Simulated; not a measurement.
# Li_Zn (−1) in a 72-atom cell of ZnO (P6_3mc), part 2 of 2

One charge state (−1) of a substitutional impurity in ZnO (P6_3mc), run in a cell of 72 host atoms with 1 Zn taken out and 1 Li put in.

Plane-wave PAW DFT, r2SCAN; relaxation and single points of a defect supercell at fixed charge in a uniform background.

So far: The starting structure; Relaxing the atoms, r2SCAN.

### Step 2. Relaxing the atoms, r2SCAN (continued)

Level of this step: plane-wave PAW DFT, r2SCAN; relaxation of all atoms of a defect supercell at fixed charge in a uniform background; PAW set soft_1.

Relaxation path:

```csv
step,energy less that of the first step (eV),largest force component (eV/Å)
1,0.0000,1.2920
2,-0.7154,0.8086
3,-1.1192,0.5448
4,-1.1671,0.0585
5,-1.1671,0.0608
6,-1.1690,0.0169
```

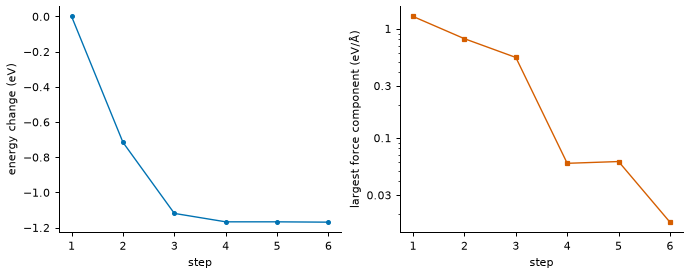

Energy and largest force along the relaxation.

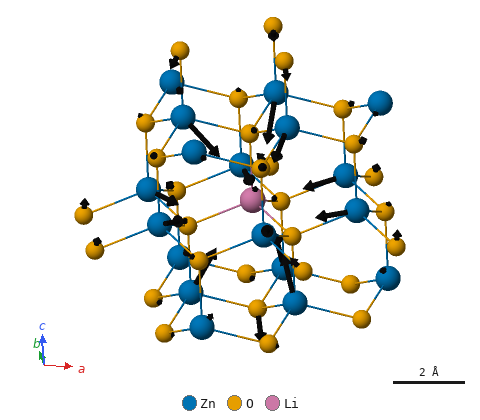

Displacements in the relaxation from the typed sites near the centre, exaggerated, the mean shift taken out; the longest in the cell stands for 0.06 Å.

The atoms that moved most (Å, from the sites as typed, ahead of the random displacement, the mean shift of all atoms taken out):

```csv
atom,dx,dy,dz,length
Zn13,0.032,0.015,-0.044,0.056
Zn45,0.004,-0.035,-0.044,0.056
Zn9,0.025,0.011,0.046,0.053
Zn41,0.004,-0.026,0.045,0.052
Zn37,-0.022,0.013,-0.043,0.050
Zn33,-0.015,0.010,0.045,0.048
Zn70,-0.034,-0.026,-0.009,0.044
Zn6,0.005,0.042,-0.009,0.044
```

The largest force component ends at 0.0169 eV/Å, within the tolerance of 0.02 eV/Å. The energy fell by 1.17 eV, counted from the randomly displaced start.

Neighbours of Li38 at the end:

```csv
atom,distance (Å)
O35,1.970
O43,1.975
O40,1.975
O11,1.975
Zn45,3.145
Zn13,3.145
Zn37,3.150
Zn9,3.160
Zn41,3.160
Zn33,3.164
Zn62,3.193
Zn30,3.194
Zn70,3.195
Zn6,3.196
Zn46,3.203
Zn14,3.204
```

### Step 3. Single point

Defect states can disperse in a cell of this size, so the energy is taken again at a 2×2×2 shifted mesh, on the relaxed structure. This run also reports how far each state near the gap is spread.

The sampling is now a 2×2×2 shifted mesh.

qm1.point/input.yaml reads:

```yaml
crystal:
  checkpoint: "../qm1.relax.run"
  host: checkpoint
total_charge: -1
basis:
  ecutwfc: 500
  xc_grid: 2
hamiltonian:
  xc: r2scan
  pseudopotentials: { kind: paw, paw: { folder: soft_1 } }
kpoints:
  mp_grid: { grid: [2, 2, 2], shift: [0.5, 0.5, 0.5] }
scf:
  occupations: { method: fermi_dirac, width: 0.01 }
  max_iter: 100
output:
  forces: true
  eigenvalues: true
  charged_corrections:
    epsilon: [5.3, 5.3, 5.34]
    static_epsilon: [10.07, 10.07, 10.93]
    defect_position: [0.444444, 0.555556, 0.500209]
  eigenstates: { localisation: true }
  populations: true
  band_densities: [{ bands: [v1, v1] }, { bands: [c1, c1] }]
  write_density: true
  write_potential: true
  volumetric_format: npy
checkpoint:
  read: "../qm1.relax.run"
  write: "../qm1.point.run"
  compress: false
  write_wavefunctions: false
  write_every: 100000
```

On the command line:

```bash
dft run input.yaml --threads 4 --pin off --max-ram 15073MiB --backend cpu --events-out ev --progress --plain --runs-dir out
```

Numbers of over 12 decimals in the logs are rounded to 6 here.

What it wrote:

```text
[...]
crystal.checkpoint: the structure is that of <dir>, a `relax` run, at its step 6: its result, under r2scan at a charge of -1 e; 72 atoms read, 0 with a starting moment; crystal.structure_sha256 for this input is
[...]
Crystal: 72 atoms, lattice volume = 850.248 Å³
Basis set: ecut = 500 eV, 21561 PW (Γ), exchange–correlation on 144×144×160 points (8 copies of the dense FFT grid, shifted against one another)
Bands: 392, of which v1, the nominal top of the filled ones, is band 320 counted from 1 (319 counted from 0)
Symmetry: 1 space group operations
[...]
k-points: 4 of 8 (time reversal used)
[...]
Stability of the state it starts from, as read at its close in the unpolarized treatment: not read negative (Ritz values of 1 − χ₀K, real part plus size of imaginary part, from 1.0 to 1.1, by its mixing steps under no symmetry)
[...]
SCF iter   7: F=-137089.630419 eV  HF=-137089.630419 eV  |F-HF|=6.57e-8  |Δ(HF+E_count)|=   2.63e-8  Δρ=3.85e-6  dr2=9.80e-8  dr2_τ=7.42e-9  ethr=1.56e-11  ⟨swp⟩=6.0  Hψ=10129  notcnv=0
SCF 1 converged in 7 iterations: F = -137089.630419 eV  dr2 = 9.80e-8
[...]
SCF converged after 7 iterations
Free energy (F): -137089.630419 eV
[...]
Internal energy: -137089.630419 eV  (E = F + TS)
E sigma→0 (E₀):  -137089.630419 eV
Fermi energy:    7.743788 eV
[...]
--- Forces (eV/Å), atoms counted from 1 ---
  atom   1  Zn    -0.01114421     0.00595080     0.00251463
  atom   2  Zn     0.01576268    -0.00446533     0.01441367
  [... 6 atoms left out ...]
  atom   9  Zn    -0.01600123     0.00664071    -0.00216277
  [... 1 atom left out ...]
  atom  11  O      0.00851137    -0.02249379     0.01926936
  [... 1 atom left out ...]
  atom  13  Zn    -0.01286187     0.00571739     0.01611585
  [... 19 atoms left out ...]
  atom  33  Zn    -0.01378799     0.00325178     0.00355949
  [... 1 atom left out ...]
  atom  35  O      0.00113934     0.00172720    -0.00011410
  [... 2 atoms left out ...]
  atom  38  Li    -0.01625211     0.00697771    -0.01967101
  [... 1 atom left out ...]
  atom  40  O      0.00127929     0.00130283    -0.00556520
  atom  41  Zn    -0.01671778     0.00983887    -0.00427993
  [... 1 atom left out ...]
  atom  43  O      0.02299444     0.00269097     0.02329479
  [... 1 atom left out ...]
  atom  45  Zn    -0.01415499     0.00793416     0.01486374
  [... 27 atoms left out ...]
  max |Σ_I F_I| component: 1.01e-2 eV/Å
[...]
F Makov-Payne    = n/a  (the rows are of the electrons' constant alone; dft place-levels tells what screens the charge)
[...]
--- Band table (eV) ---
[...]
[... further k-points left out ...]
--- Löwdin populations: 72 sites ---
  site symbol       q [e]
     0     Zn     10.5234
     1     Zn     10.5219
  [... 6 atoms left out ...]
     8     Zn     10.5221
  [... 1 atom left out ...]
    10      O      7.3086
  [... 1 atom left out ...]
    12     Zn     10.5194
  [... 19 atoms left out ...]
    32     Zn     10.5222
  [... 1 atom left out ...]
    34      O      7.3090
  [... 2 atoms left out ...]
    37     Li      2.3098
  [... 1 atom left out ...]
    39      O      7.3098
    40     Zn     10.5221
  [... 1 atom left out ...]
    42      O      7.3087
  [... 1 atom left out ...]
    44     Zn     10.5194
  [... 27 atoms left out ...]
  spilling = 0.009288 (of n_electrons = 640.000000)
--- Band densities, each state counted as filled ---
  window                                       electrons  max residual (eV)  cut levels
  bands: [v1, v1]                               2.000000             1.4e-9           0
  bands: [c1, c1]                               2.000000             2.7e-5           0
```

Elapsed: 2.5 min, on 4 threads of Arm Neoverse V2, shared host; peak memory 7.3 GiB.

Under r2SCAN at a 2×2×2 shifted mesh the largest force component on this structure is 0.02 eV/Å.

From eigenstates.tsv, first k-point; energies on the run's zero. The participation number counts the atoms that a state is spread over, of 72; bands count from 0.

```csv
spin,band,energy (eV),occupation,participation,largest share on,share
both,314,6.303,2.00,56.0,O40,0.05
both,315,6.324,2.00,47.7,O43,0.04
both,316,6.338,2.00,51.5,O11,0.04
both,317,6.365,2.00,46.6,O11,0.06
both,318,6.487,2.00,52.1,O40,0.04
both,319,6.563,2.00,48.9,O35,0.05
both,320,9.394,0.00,70.3,O55,0.02
both,321,10.227,0.00,59.0,O63,0.02
both,322,10.319,0.00,58.3,Zn34,0.03
both,323,10.563,0.00,68.2,O55,0.02
both,324,11.148,0.00,56.6,O27,0.03
```

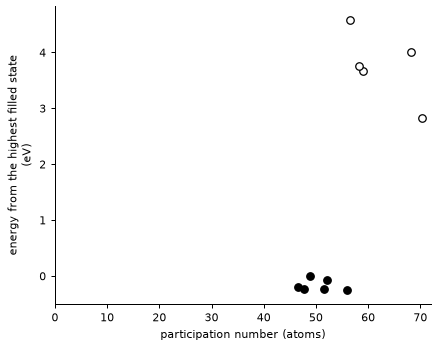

States next to the filling edge at the first k-point: energy against spread. Filled marks are occupied, open marks empty.

Under r2SCAN at the first k-point of a 2×2×2 shifted mesh, the highest filled state is spread over 49 of 72 atoms, and the lowest empty one, 2.83 eV above it, is spread over 70 of 72 atoms.

Valence electrons by atom (Löwdin), nearest atoms first, with the excess over far atoms of the same element, which can also hold differences between inequivalent host sites (the log counts sites from 0):

```csv
atom,distance from the centre (Å),electrons,excess
Li38,0.01,2.310,-
O11,1.96,7.309,-0.012
O35,1.97,7.309,-0.012
O43,1.98,7.309,-0.012
O40,1.98,7.310,-0.011
Zn9,3.15,10.522,0.000
Zn13,3.15,10.519,-0.003
Zn41,3.16,10.522,0.000
```

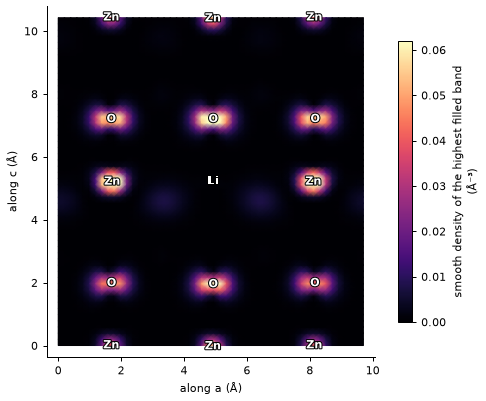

Smooth density of the highest filled band in the ac plane at fractional y = 0.556, through the centre, with atoms of Zn and O and Li within 0.45 Å of it.

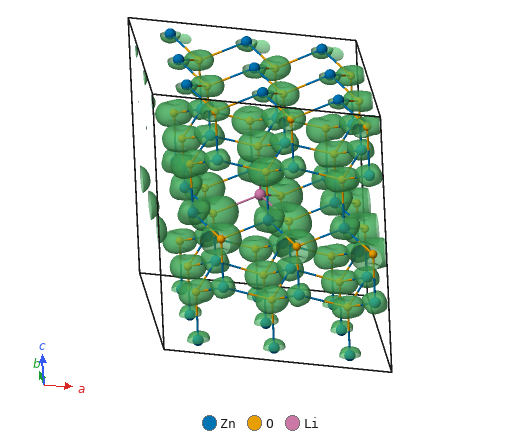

Surface of smooth density of the highest filled band = 0.0078 Å⁻³, which holds about 70 % of the integral of its size.

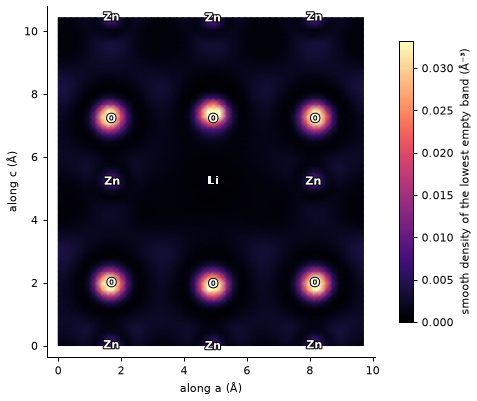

Smooth density of the lowest empty band in the ac plane at fractional y = 0.556, through the centre, with atoms of Zn and O and Li within 0.45 Å of it.

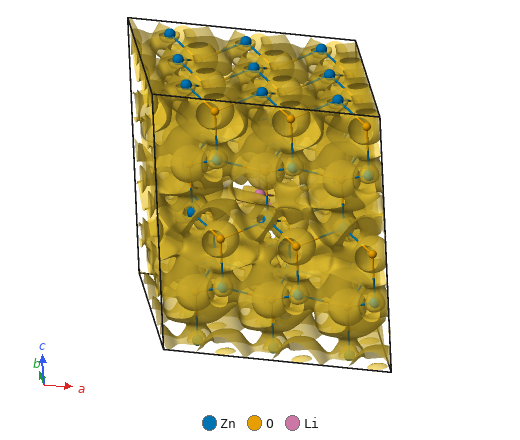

Surface of smooth density of the lowest empty band = 0.002 Å⁻³, which holds about 70 % of the integral of its size.

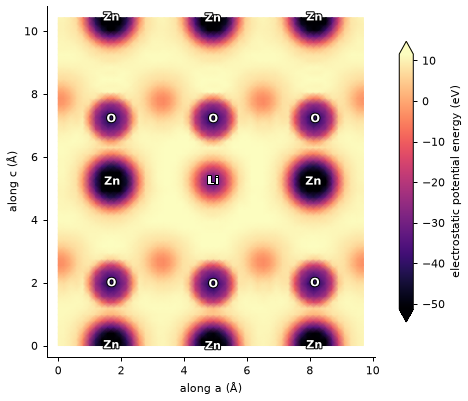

Electrostatic potential energy in the ac plane at fractional y = 0.556, through the centre, with atoms of Zn and O and Li within 0.45 Å of it. With pseudopotentials it is smooth inside the atoms' cores, unlike the true potential.

From the caveats of place-levels on the r2SCAN run of this state at a 2×2×2 shifted mesh, each cut to its opening words:

- charge −1: it parts from the run at its places by a charge that spreads by about 3.2 Å along one vector (1.5 Å or more is wide), by its potential at epsilon [5.3, 5.3, [...]

### Step 4. What came out

| Item | Value |
| --- | --- |
| charge | −1 |
| total moment | none, the run has no spin polarisation |
| energy gained in the first finished relaxation of this state as set up | 1.17 eV, from the randomly displaced start |
| largest displacement from the ideal sites | 0.06 Å |
| neighbours of Li38 | O 1.97, O 1.97, O 1.97, O 1.98, Zn 3.14, Zn 3.15, Zn 3.15, Zn 3.16, Zn 3.16, Zn 3.16, Zn 3.19, Zn 3.19, Zn 3.19, Zn 3.20 Å |
| move of Li38 off its site | 0.01 Å |
| highest filled state at the first k-point | spread over 49 of 72 atoms |
| lowest empty state at the first k-point | 2.83 eV above it, spread over 70 of 72 atoms |

In words: At charge −1 the cell relaxes by 1.17 eV from its start (a figure that depends in part on that start) in its first finished relaxation; after the last one (r2SCAN) atoms stand up to 0.06 Å from the ideal sites; at the first k-point the highest filled state is spread over 49 of 72 atoms and the lowest empty one lies 2.83 eV above it. place-levels (r2SCAN) holds charge −1 at 0 μB, and puts (0/−1) at 0.09 eV above the valence top, with a gap of 1.23 eV. The energy fell by 1.169 eV from the randomly displaced start; against the sites as typed, Zn13 ends farthest off, by 0.06 Å, once the mean shift is taken out. Against a neutral run at the same places, place-levels reads the difference in charge as wide (3.20 Å where it is widest against the cell, wide from 1.46 Å); the carrier so read can be that of either run. Limits: r2SCAN makes the gap too small and tends to spread out bound carriers.

[Logs are printed without paths, hosts, clocks, repeated set-up lines and the standing remarks that a program may print on its own settings, such as how far it seeks lower states.]

[Hosts, paths, dates, database ids (printed as entryN), source tags and the programs' standing remarks are cut or masked in the printed files.]

[A defect's name tells the site on which it was built; relaxed atoms can leave that site.]

[For some hosts the program warned that the k-mesh of the response run may be too coarse for force constants and the static dielectric constant; such warnings are not shown here.]
